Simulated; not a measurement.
## Germanium: electronic free energy of the static lattice less the lowest against volume, fitted and tested on a withheld row

System: Germanium, 2 Ge in the cell, space group Fd-3m. From the study “Germanium: band edges against volume”.

Method: DFT r2SCAN, spin-orbit coupling, plane waves, PAW; PAW set soft_1. Settings shared by all rows: cutoff 500 eV, 8×8×8 k-mesh, Gaussian occupations, smearing width 0.01 eV, PAW set soft 1. Semilocal functionals usually give gaps that are too small, and light masses that are too light along with them.

Each row is one run; the cell is scaled evenly and the fractional positions agree within 0.0002.

The table, with one value held back (times on 4 threads of Intel Xeon at 2.50GHz (Skylake/Cascade Lake), shared host):

```tsv
volume (Å³/atom)	electronic free energy of the static lattice less the lowest (meV/atom)	time
20.065	94.20	61 s
20.749	49.75	62 s
21.433	?	62 s
21.889	8.88	66 s
22.345	2.14	63 s
22.801	0.00	68 s
23.257	1.97	68 s
```

Fit the rows given and predict the electronic free energy of the static lattice less the lowest at volume = 21.433 Å³/atom.

**Law.** Energy against volume follows the Birch–Murnaghan form, which is a polynomial in the Eulerian strain: third order, a cubic in t = (V/21.889)^(−2/3) − 1. In symbols, E = c0 + c1 t + c2 t² + c3 t³, with electronic free energy of the static lattice less the lowest in meV/atom.

**Fit.** Least squares on 6 rows gives c0 = 8.8866, c1 = 664.903, c2 = 12542.2 and c3 = 4107.

```tsv
volume (Å³/atom)	t	computed	fit	computed − fit
20.065	0.05972	94.20	94.201	-0.001
20.749	0.036301	49.75	49.747	0.003
21.889	0	8.88	8.887	-0.007
22.345	-0.013652	2.14	2.137	0.003
22.801	-0.026846	0.00	-0.004	0.004
23.257	-0.039609	1.97	1.972	-0.002
```

The slope vanishes at t = -0.02686, so the minimum lies at V = 21.889 × (1 + t)^(−3/2) = 22.8 Å³/atom. There B = V d²E/dV² = (4/9)(1 + t)² (d²E/dt²) / V = 72.2 GPa.

**Prediction.** At volume = 21.433 Å³/atom, t = 0.014134, so the law predicts 20.801 meV/atom. The computed value is 20.80 meV/atom, within one unit of its last digit of the prediction. The row lies between fitted rows, so this is an interpolation. The miss is of the size of the rounding of the printed values.

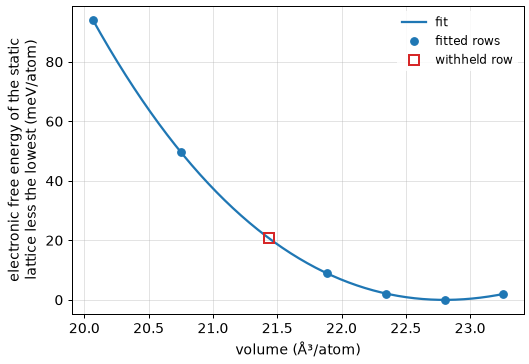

The rows, the fitted law and the withheld row.

[Launcher and loader lines and one remark on files are left out of these logs.]

[Logs are printed without paths, hosts, clocks, repeated set-up lines and the standing remarks that a program may print on its own settings, such as how far it seeks lower states.]

[Hosts, paths, dates, database ids (printed as entryN), source tags and the programs' standing remarks are cut or masked in the printed files.]
